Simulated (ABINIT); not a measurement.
# CaO2 (I4/mmm): G0W0 with ABINIT, start to end, part 2 of 3

Aim: the G0W0 gap of CaO2 (I4/mmm) on PBEsol, step by step.

ABINIT 10.8.3; PBEsol and many-body steps on it, plane waves. Known limits of the many-body steps: not at the basis limit; coarse k mesh.

So far. Step 2 (Ground state): The gap is indirect, with the least direct gap 0.16 eV higher.

## 3. Bands along the symmetry lines

Level of this step: DFT, PBEsol, plane waves, norm-conserving pseudopotentials (ABINIT).

Levels along a band path, at the cheap level, show where the edges lie and whether the meshes to come will hold them.

Contents of run.abi:

```
acell 3*1.0 Angstrom
rprim 
  -1.640122151100 1.640122151100 3.357568460000
  1.640122151100 -1.640122151100 3.357568460000
  1.640122151100 1.640122151100 -3.357568460000
ntypat 2
znucl 20 8
natom 3
typat 1 2 2
xred 
  0.500000000000 0.500000000000 0.000000000000
  0.887950980000 0.887950980000 0.000000000000
  0.112049020000 0.112049020000 0.000000000000
pp_dirpath "pseudos"
pseudos "Ca.upf, O.upf"
ecut 36
iscf -2
irdden 1
kptopt 0
nkpt 76
kpt 
  0.00000000 0.00000000 0.00000000
  0.00000000 0.00000000 0.06250000
  0.00000000 0.00000000 0.12500000
  0.00000000 0.00000000 0.18750000
  0.00000000 0.00000000 0.25000000
  0.00000000 0.00000000 0.31250000
  0.00000000 0.00000000 0.37500000
  0.00000000 0.00000000 0.43750000
  0.00000000 0.00000000 0.50000000
  0.03125000 0.03125000 0.46875000
  0.06250000 0.06250000 0.43750000
  0.09375000 0.09375000 0.40625000
  0.12500000 0.12500000 0.37500000
  0.15625000 0.15625000 0.34375000
  0.18750000 0.18750000 0.31250000
  0.21875000 0.21875000 0.28125000
  0.25000000 0.25000000 0.25000000
  0.21875000 0.28125000 0.21875000
  0.18750000 0.31250000 0.18750000
  0.15625000 0.34375000 0.15625000
  0.12500000 0.37500000 0.12500000
  0.09375000 0.40625000 0.09375000
  0.06250000 0.43750000 0.06250000
  0.03125000 0.46875000 0.03125000
  0.00000000 0.50000000 0.00000000
  0.00000000 0.43750000 0.00000000
  0.00000000 0.37500000 0.00000000
  0.00000000 0.31250000 0.00000000
  0.00000000 0.25000000 0.00000000
  0.00000000 0.18750000 0.00000000
  0.00000000 0.12500000 0.00000000
  0.00000000 0.06250000 0.00000000
  0.00000000 0.00000000 0.00000000
  0.06250000 0.06250000 -0.06250000
  0.12500000 0.12500000 -0.12500000
  0.18750000 0.18750000 -0.18750000
  0.25000000 0.25000000 -0.25000000
  0.31250000 0.31250000 -0.31250000
  0.37500000 0.37500000 -0.37500000
  0.43750000 0.43750000 -0.43750000
  0.50000000 0.50000000 -0.50000000
  0.47620680 0.52379320 -0.47620680
  0.45241360 0.54758639 -0.45241360
  0.42862041 0.57137959 -0.42862041
  0.40482721 0.59517279 -0.40482721
  0.38103401 0.61896599 -0.38103401
  0.35724081 0.64275919 -0.35724081
  0.33344762 0.66655238 -0.33344762
  0.30965442 0.69034558 -0.30965442
  -0.30965442 0.30965442 0.30965442
  -0.27094762 0.27094762 0.27094762
  -0.23224081 0.23224081 0.23224081
  -0.19353401 0.19353401 0.19353401
  -0.15482721 0.15482721 0.15482721
  -0.11612041 0.11612041 0.11612041
  -0.07741360 0.07741360 0.07741360
  -0.03870680 0.03870680 0.03870680
  0.00000000 0.00000000 0.00000000
  0.00000000 0.00000000 0.50000000
  -0.01491360 0.01491360 0.50000000
  -0.02982721 0.02982721 0.50000000
  -0.04474082 0.04474082 0.50000000
  -0.05965442 0.05965442 0.50000000
  -0.07456802 0.07456802 0.50000000
  -0.08948163 0.08948163 0.50000000
  -0.10439524 0.10439524 0.50000000
  -0.11930884 0.11930884 0.50000000
  0.50000000 0.50000000 -0.11930884
  0.50000000 0.50000000 -0.16689524
  0.50000000 0.50000000 -0.21448163
  0.50000000 0.50000000 -0.26206803
  0.50000000 0.50000000 -0.30965442
  0.50000000 0.50000000 -0.35724082
  0.50000000 0.50000000 -0.40482721
  0.50000000 0.50000000 -0.45241361
  0.50000000 0.50000000 -0.50000000
istwfk *1
nband 18
nbdbuf 2
tolwfr 1e-08
nstep 40
prtwf 0
prtvol 0
indata_prefix "in"
outdata_prefix "out"
tmpdata_prefix "tmp"
```

The run is started by

```sh
$ OMP_NUM_THREADS=1 mpirun -n 8 abinit run.abi > log
```

Numbers of over 12 decimals in the logs are rounded to 6 here.

The program printed:

```text
.Version 10.8.3 of ABINIT. v10.8.2 released Aug 2026.

 Symmetries : space group I4/m m m (#139); Bravais tI (body-center tetrag.)
[... echo of the input left out ...]
== DATASET  1 ==================================================================
-   mpi_nproc: 8, omp_nthreads: 1 (-1 if OMP is not activated)

--- !DatasetInfo
iteration_state: {dtset: 1, }
dimensions: {natom: 3, nkpt: 76, mband: 18, nsppol: 1, nspinor: 1, nspden: 1, mpw: 2540, }
cutoff_energies: {ecut:  36.0, pawecutdg:  -1.0, }
electrons: {nelect:   2.20000000E+01, charge:   0.00000000E+00, occopt:   1.00000000E+00, tsmear:   1.00000000E-02, }

 Real(R)+Recip(G) space primitive vectors, cartesian coordinates (Bohr,Bohr^-1):
 R(1)= -3.0993817  3.0993817  6.3448848  G(1)=  0.0000000  0.1613225  0.0788036
 R(2)=  3.0993817 -3.0993817  6.3448848  G(2)=  0.1613225  0.0000000  0.0788036
 R(3)=  3.0993817  3.0993817 -6.3448848  G(3)=  0.1613225  0.1613225  0.0000000
 Unit cell volume ucvol=  2.4380009E+02 bohr^3
 Angles (23,13,12)=  1.32604999E+02  1.32604999E+02  6.92751587E+01 degrees

 getcut: wavevector=  0.0000  0.0000  0.0000  ngfft=  45  45  45
         ecut(hartree)=     36.000   => boxcut(ratio)=   2.11257

--- Pseudopotential description ------------------------------------------------
- Ca Generated using ONCVPSP code by D. R. Hamann
- 20.00000  10.00000  180301                  znucl, zion, pspdat
12 -116133 2 -1 1746                          pspcod,pspxc,lmax,lloc,mmax
     nproj     2     2     2
  pspatm : epsatm=   12.46101000
         --- l  ekb(1:nproj) -->
             0   10.054847    0.973777
             1    2.998958    0.458102
             2   -3.447298   -1.091650
 pspatm: atomic psp has been read  and splines computed

- O Generated using ONCVPSP code by D. R. Hamann
-  8.00000   6.00000  180301                  znucl, zion, pspdat
12 -116133 2 -1 936                           pspcod,pspxc,lmax,lloc,mmax
     nproj     2     2     1
  pspatm : epsatm=    6.22910120
         --- l  ekb(1:nproj) -->
[...]
2   -1.335834
 pspatm: atomic psp has been read  and splines computed

--------------------------------------------------------------------------------

================================================================================
 prteigrs : about to open file out_EIG
 Non-SCF case, kpt    1 (  0.00000  0.00000  0.00000), residuals and eigenvalues=
  3.08E-09  2.65E-09  7.78E-09  2.58E-09  9.43E-09  7.01E-09  1.56E-09  3.07E-09
  4.79E-09  3.06E-09  4.80E-09  3.70E-09  2.22E-09  5.65E-09  8.41E-09  4.89E-09
  3.29E-08  1.32E-07
 -1.2373E+00 -5.8574E-01 -5.3953E-01 -5.3718E-01 -5.3718E-01 -3.3263E-01
 -5.9776E-02  6.4125E-02  6.4125E-02  1.4768E-01  1.4768E-01  3.2297E-01
  3.5176E-01  3.9461E-01  4.4209E-01  4.4607E-01  4.8330E-01  4.8330E-01
 Non-SCF case, kpt    2 (  0.00000  0.00000  0.06250), residuals and eigenvalues=
[...]
8.73E-09  6.86E-09
[...]
Non-SCF case, kpt    3 (  0.00000  0.00000  0.12500), residuals and eigenvalues=
[...]
Non-SCF case, kpt   75 (  0.50000  0.50000 -0.45241), residuals and eigenvalues=
[...]
Non-SCF case, kpt   76 (  0.50000  0.50000 -0.50000), residuals and eigenvalues=
[...]
8.5837E-03  4.7400E-02  4.7400E-02  1.8955E-01  1.8955E-01  2.9744E-01
  3.0041E-01  4.1663E-01  4.5222E-01  4.7752E-01  4.7752E-01  4.9084E-01

--- !ResultsGS
iteration_state: {dtset: 1, }
comment   : Summary of ground state results
lattice_vectors:
- [ -3.0993817,   3.0993817,   6.3448848, ]
- [  3.0993817,  -3.0993817,   6.3448848, ]
- [  3.0993817,   3.0993817,  -6.3448848, ]
lattice_lengths: [   7.71167,    7.71167,    7.71167, ]
lattice_angles: [132.605, 132.605,  69.275, ] # degrees, (23, 13, 12)
lattice_volume:   2.4380009E+02
convergence: {deltae:  0.000E+00, res2:  0.000E+00, residm:  9.995E-09, diffor:  0.000E+00, }
etotal    :  -7.16637745E+01
entropy   :   0.00000000E+00
fermie    :   1.89947104E-01
cartesian_stress_tensor: null
pressure_GPa: null
xred      :
- [  5.0000E-01,   5.0000E-01,  -2.2179E-17, Ca]
- [  8.8795E-01,   8.8795E-01,  -3.9387E-17,  O]
- [  1.1205E-01,   1.1205E-01,  -4.9702E-18,  O]
cartesian_forces: null
force_length_stats: {min: null, max: null, mean: null, }

 Integrated electronic density in atomic spheres:
 ------------------------------------------------
 Atom  Sphere_radius  Integrated_density
[...]
================================================================================

 ----iterations are completed or convergence reached----

 Mean square residual over all n,k,spin=   49.815E-10; max=  99.954E-10
 reduced coordinates (array xred) for    3 atoms
[...]
0.887950980000      0.887950980000     -0.000000000000
       0.112049020000      0.112049020000     -0.000000000000

 cartesian coordinates (angstrom) at end:
    1     -0.000000    -0.000000     3.357568
    2     -0.000000     0.000000     5.962712
    3     -0.000000    -0.000000     0.752425
 length scales=  1.889726125908  1.889726125908  1.889726125908 bohr
              =  1.000000000000  1.000000000000  1.000000000000 angstroms
 prteigrs : about to open file out_EIG
 Eigenvalues (hartree) for nkpt=  76  k points:
 kpt#   1, nband= 18, wtk=  1.00000, kpt=  0.0000  0.0000  0.0000 (reduced coord)
[...]
kpt#   2, nband= 18, wtk=  1.00000, kpt=  0.0000  0.0000  0.0625 (reduced coord)
[...]
kpt#   3, nband= 18, wtk=  1.00000, kpt=  0.0000  0.0000  0.1250 (reduced coord)
[...]
kpt#  75, nband= 18, wtk=  1.00000, kpt=  0.5000  0.5000 -0.4524 (reduced coord)
[...]
0.47709    0.49283
 kpt#  76, nband= 18, wtk=  1.00000, kpt=  0.5000  0.5000 -0.5000 (reduced coord)
  -1.23660   -0.57810   -0.55383   -0.53825   -0.53825   -0.34851    0.00858    0.04740
   0.04740    0.18955    0.18955    0.29744    0.30041    0.41663    0.45222    0.47752
   0.47752    0.49084

== END DATASET(S) ==============================================================
================================================================================

 -outvars: echo values of variables after computation  --------
            nband          18
             nkpt          76
          spgroup         139
 [... the other variables as echoed above ...]

 Calculation completed.
```

It took 14 s on 8 MPI ranks of Arm Neoverse V1, shared host; peak memory 0.63 GiB; 1.9 min of CPU time.

Numbers from this step:

```yaml
gap: 2.756 eV
k_of_the_valence_top: 0.4048, 0.5952, -0.4048
k_of_the_conduction_bottom: 0.3125, 0.3125, -0.3125
least_direct_gap: 2.917 eV
```

The gap is 2.756 eV, −0.013 eV from the run before at this level.

The electronic bands at the labelled points (eV, zero at the top of the highest filled band):

```csv
point,band 8,band 9,band 10,band 11,band 12,band 13,band 14,band 15
Γ,-3.43,-3.43,-1.15,-1.15,3.62,4.40,5.57,6.86
X,-4.74,-3.87,-2.72,-0.70,3.94,7.12,7.44,7.61
P,-4.45,-4.45,-1.60,-1.60,3.20,7.12,7.56,7.56
N,-5.40,-4.44,-0.93,-0.24,3.00,5.69,6.45,6.93
Γ,-3.43,-3.43,-1.15,-1.15,3.62,4.40,5.57,6.86
M,-3.88,-3.88,-0.01,-0.01,2.92,3.00,6.16,7.13
S,-4.82,-4.41,-0.89,-0.08,3.71,5.80,5.94,6.81
jump to S0,-4.82,-4.41,-0.89,-0.08,3.71,5.80,5.94,6.81
Γ,-3.43,-3.43,-1.15,-1.15,3.62,4.40,5.57,6.86
jump to X,-4.74,-3.87,-2.72,-0.70,3.94,7.12,7.44,7.61
R,-4.68,-4.24,-2.24,-0.61,3.84,7.17,7.27,7.45
jump to G,-4.68,-4.24,-2.24,-0.61,3.84,7.17,7.27,7.45
M,-3.88,-3.88,-0.01,-0.01,2.92,3.00,6.16,7.13
```

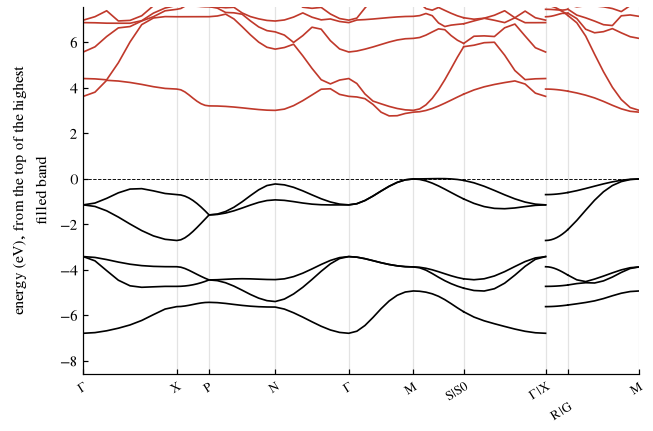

Electronic bands along the path; lines of filled and empty bands in two colours.

## 4. Empty states on the mesh, 4×4×4 mesh, 29 bands

The sums over transitions need many empty states on a uniform mesh; this step solves for them.

Contents of run.abi:

```
acell 3*1.0 Angstrom
rprim 
  -1.640122151100 1.640122151100 3.357568460000
  1.640122151100 -1.640122151100 3.357568460000
  1.640122151100 1.640122151100 -3.357568460000
ntypat 2
znucl 20 8
natom 3
typat 1 2 2
xred 
  0.500000000000 0.500000000000 0.000000000000
  0.887950980000 0.887950980000 0.000000000000
  0.112049020000 0.112049020000 0.000000000000
pp_dirpath "pseudos"
pseudos "Ca.upf, O.upf"
ecut 36
ngkpt 4 4 4
nshiftk 1
shiftk 0 0 0
kptopt 1
chksymbreak 0
iscf -2
irdden 1
istwfk *1
nband 29
nbdbuf 4
tolwfr 1e-09
nstep 60
prtvol 0
indata_prefix "in"
outdata_prefix "out"
tmpdata_prefix "tmp"
```

The program printed:

```text
.Version 10.8.3 of ABINIT. v10.8.2 released Aug 2026.

 Symmetries : space group I4/m m m (#139); Bravais tI (body-center tetrag.)
[... echo of the input left out ...]
== DATASET  1 ==================================================================
-   mpi_nproc: 8, omp_nthreads: 1 (-1 if OMP is not activated)
-    --> not optimal distribution: autoparal keyword recommended in input file <--

--- !DatasetInfo
iteration_state: {dtset: 1, }
dimensions: {natom: 3, nkpt: 13, mband: 29, nsppol: 1, nspinor: 1, nspden: 1, mpw: 2540, }
cutoff_energies: {ecut:  36.0, pawecutdg:  -1.0, }
electrons: {nelect:   2.20000000E+01, charge:   0.00000000E+00, occopt:   1.00000000E+00, tsmear:   1.00000000E-02, }

 Real(R)+Recip(G) space primitive vectors, cartesian coordinates (Bohr,Bohr^-1):
 R(1)= -3.0993817  3.0993817  6.3448848  G(1)=  0.0000000  0.1613225  0.0788036
 R(2)=  3.0993817 -3.0993817  6.3448848  G(2)=  0.1613225  0.0000000  0.0788036
 R(3)=  3.0993817  3.0993817 -6.3448848  G(3)=  0.1613225  0.1613225  0.0000000
 Unit cell volume ucvol=  2.4380009E+02 bohr^3
 Angles (23,13,12)=  1.32604999E+02  1.32604999E+02  6.92751587E+01 degrees

 getcut: wavevector=  0.0000  0.0000  0.0000  ngfft=  45  45  45
         ecut(hartree)=     36.000   => boxcut(ratio)=   2.11257

--- Pseudopotential description ------------------------------------------------
- Ca Generated using ONCVPSP code by D. R. Hamann
- 20.00000  10.00000  180301                  znucl, zion, pspdat
12 -116133 2 -1 1746                          pspcod,pspxc,lmax,lloc,mmax
     nproj     2     2     2
  pspatm : epsatm=   12.46101000
         --- l  ekb(1:nproj) -->
             0   10.054847    0.973777
             1    2.998958    0.458102
             2   -3.447298   -1.091650
 pspatm: atomic psp has been read  and splines computed

- O Generated using ONCVPSP code by D. R. Hamann
-  8.00000   6.00000  180301                  znucl, zion, pspdat
12 -116133 2 -1 936                           pspcod,pspxc,lmax,lloc,mmax
     nproj     2     2     1
  pspatm : epsatm=    6.22910120
         --- l  ekb(1:nproj) -->
[...]
2   -1.335834
 pspatm: atomic psp has been read  and splines computed

--------------------------------------------------------------------------------

================================================================================
 prteigrs : about to open file out_EIG
 Non-SCF case, kpt    1 (  0.00000  0.00000  0.00000), residuals and eigenvalues=
  4.00E-10  7.49E-10  8.84E-10  5.32E-10  4.19E-10  3.28E-10  7.05E-10  1.61E-10
  3.00E-10  8.29E-10  6.93E-10  6.04E-10  1.52E-10  3.10E-10  3.59E-10  2.52E-10
  3.09E-10  7.77E-10  8.60E-10  5.20E-10  4.24E-10  2.95E-10  9.09E-10  2.97E-10
  4.33E-10  6.64E-10  2.99E-07  2.56E-06  5.13E-06
 -1.2373E+00 -5.8574E-01 -5.3953E-01 -5.3718E-01 -5.3718E-01 -3.3263E-01
 -5.9776E-02  6.4125E-02  6.4125E-02  1.4768E-01  1.4768E-01  3.2297E-01
  3.5176E-01  3.9461E-01  4.4209E-01  4.4607E-01  4.8330E-01  4.8330E-01
  6.5979E-01  7.6234E-01  9.3167E-01  9.3549E-01  9.8075E-01  9.8075E-01
  1.0056E+00  1.0056E+00  1.1379E+00  1.1815E+00  1.2356E+00
 prteigrs : prtvol=0 or 1, do not print more k-points.

--- !ResultsGS
iteration_state: {dtset: 1, }
comment   : Summary of ground state results
lattice_vectors:
- [ -3.0993817,   3.0993817,   6.3448848, ]
- [  3.0993817,  -3.0993817,   6.3448848, ]
- [  3.0993817,   3.0993817,  -6.3448848, ]
lattice_lengths: [   7.71167,    7.71167,    7.71167, ]
lattice_angles: [132.605, 132.605,  69.275, ] # degrees, (23, 13, 12)
lattice_volume:   2.4380009E+02
convergence: {deltae:  0.000E+00, res2:  0.000E+00, residm:  9.975E-10, diffor:  0.000E+00, }
etotal    :  -7.16637745E+01
entropy   :   0.00000000E+00
fermie    :   1.89947104E-01
cartesian_stress_tensor: null
pressure_GPa: null
xred      :
- [  5.0000E-01,   5.0000E-01,  -2.2179E-17, Ca]
- [  8.8795E-01,   8.8795E-01,  -3.9387E-17,  O]
- [  1.1205E-01,   1.1205E-01,  -4.9702E-18,  O]
cartesian_forces: null
force_length_stats: {min: null, max: null, mean: null, }

 Integrated electronic density in atomic spheres:
 ------------------------------------------------
 Atom  Sphere_radius  Integrated_density
[...]
================================================================================

 ----iterations are completed or convergence reached----

 Mean square residual over all n,k,spin=   46.066E-11; max=  99.753E-11
 reduced coordinates (array xred) for    3 atoms
[...]
0.887950980000      0.887950980000     -0.000000000000
       0.112049020000      0.112049020000     -0.000000000000

 cartesian coordinates (angstrom) at end:
    1     -0.000000    -0.000000     3.357568
    2     -0.000000     0.000000     5.962712
    3     -0.000000    -0.000000     0.752425
 length scales=  1.889726125908  1.889726125908  1.889726125908 bohr
              =  1.000000000000  1.000000000000  1.000000000000 angstroms
 prteigrs : about to open file out_EIG
 Eigenvalues (hartree) for nkpt=  13  k points:
 kpt#   1, nband= 29, wtk=  0.01563, kpt=  0.0000  0.0000  0.0000 (reduced coord)
  -1.23725   -0.58574   -0.53953   -0.53718   -0.53718   -0.33263   -0.05978    0.06412
   0.06412    0.14768    0.14768    0.32297    0.35176    0.39461    0.44209    0.44607
   0.48330    0.48330    0.65979    0.76234    0.93167    0.93549    0.98075    0.98075
   1.00557    1.00557    1.13795    1.18155    1.23560
 prteigrs : prtvol=0 or 1, do not print more k-points.

== END DATASET(S) ==============================================================
================================================================================

 -outvars: echo values of variables after computation  --------
            nband          29
             nkpt          13
          spgroup         139
 [... the other variables as echoed above ...]

 Calculation completed.
```

Wall time 5.8 s (8 MPI ranks); peak memory 0.58 GiB; 46 s of CPU time.

This step gave:

| Quantity | Value |
| --- | --- |
| gap | 2.935 eV |
| k of the valence top | 0.5, 0.5, 0.5 |
| k of the conduction bottom | -0.25, -0.25, 0.25 |
| least direct gap | 2.936 eV |
| k points computed | 13 |
| lowest point of the top converged band, above the valence top | 21.63 eV |

On this mesh the gap is 2.935 eV. The earlier step found 2.769 eV, so this mesh misses an edge.

(Continued in part 3 of 3.)

[Paths, hosts, dates, memory and timing lines, banners, echoed tables and standing remarks are left out of the program output.]

[Logs are printed without paths, hosts, clocks, repeated set-up lines and the standing remarks that a program may print on its own settings, such as how far it seeks lower states.]

[Runs of the session that timed out or met a known fault of the program may be left out.]

[Hosts, paths, dates, database ids (printed as entryN), source tags and the programs' standing remarks are cut or masked in the printed files.]

[G0W0 gaps are taken among the corrected bands and points alone; a level outside them can change the order at an edge.]

[Where the unnamed code stands beside ABINIT at settings called matched, ABINIT's density can come from a denser mesh and the files from another edition; pairs whose starting gaps differed by over 0.03 eV were left out, so agreement reads better than it is.]
